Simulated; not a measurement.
System: ReS2 (P-1).

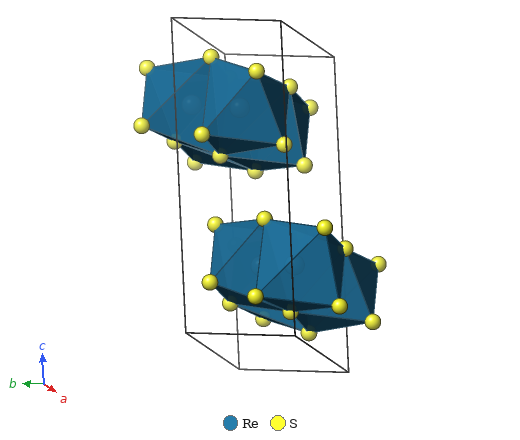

The structure (rhenium blue, sulfur yellow). Some periodic images of atoms are drawn too.

```
Re S
1.0
     6.29895   -0.00647   -0.00617
     3.08751    5.60958    0.00843
     0.11272    3.34749   12.00625
Re S
8 16
Cartesian
  1.4101 1.1878 2.9526
  3.3391 3.2870 3.0515
  4.9386 1.0320 2.9822
  6.1601 5.6636 8.9570
  8.0891 7.7628 9.0559
  3.3896 5.5143 8.9928
  6.1096 3.4363 3.0157
  4.5606 7.9186 9.0263
  7.9268 4.5024 1.8272
  6.2934 7.3116 10.5645
  4.6328 4.6842 1.6680
  3.2404 7.0415 10.7435
  4.7098 6.3913 7.2756
  3.2039 5.4002 4.3446
  4.8664 4.2664 10.3405
  6.2953 3.5504 7.6639
  1.5433 2.8358 4.5600
  6.2088 5.5754 4.1792
  1.5724 4.4482 10.1813
  3.2904 3.3752 7.8294
  6.2588 1.9091 1.2650
  4.7894 2.5592 4.7329
  3.2058 1.6390 1.4441
  7.9559 6.1148 7.4485
```

The structure was relaxed with LDA. The runs that relaxed it are not among those shown. Spin-orbit coupling is left out unless a run names it. PAW set soft_2, made with PBE.

Gaps computed with an electronic-structure code without a self-energy: LDA 1.21 eV and PBE0 2.49 eV.

Question: What gap should G0W0 on LDA give (4×4×2 mesh, 1266 empty bands, screening to 120 eV, default PAW files)?

About 1.68 eV: on its mesh the run moves the gap from 1.21 eV by +0.48 eV. Among the scalar-relativistic levels given, LDA is nearest (−0.47 eV). Bands and cutoff are finite, so the gap is not at the basis limit. The miss can reach some tenths of an eV and take either sign; the mesh is an error of its own. The runs have no spin polarisation. For a closed low-spin shell that is the natural state; where a d or f shell is open it is a constraint, and the gap is then not the crystal's own. With d states at the gap, one-shot GW leans hard on its start. The many-body steps are scalar-relativistic: spin-orbit coupling is not in them.

What the underlying runs cost (ReS2, 24 atoms, k-mesh 4×4×2, cutoff 420 eV), all on 1 × NVIDIA GB200 (shared by up to 2 runs) with 32 threads of Arm Neoverse V2, shared host:

| run | level | empty bands | screening cutoff | frequencies | wall time |
| --- | --- | --- | --- | --- | --- |
| SCF and bands | LDA | – | – | – | 3.6 s |
| G0W0 | LDA | 1266 | 120 eV | contour deformation | 3.7 min |
| SCF and bands | PBE0 | – | – | – | 41 s |

[Paths, hosts, dates, memory and timing lines, banners, echoed tables and standing remarks are left out of the program output.]

[Logs are printed without paths, hosts, clocks, repeated set-up lines and the standing remarks that a program may print on its own settings, such as how far it seeks lower states.]

[Runs of the session that timed out or met a known fault of the program may be left out.]

[Cells called generated may have been cut or substituted from an entry of the Crystallography Open Database or the Materials Project.]

[Hosts, paths, dates, database ids (printed as entryN), source tags and the programs' standing remarks are cut or masked in the printed files.]
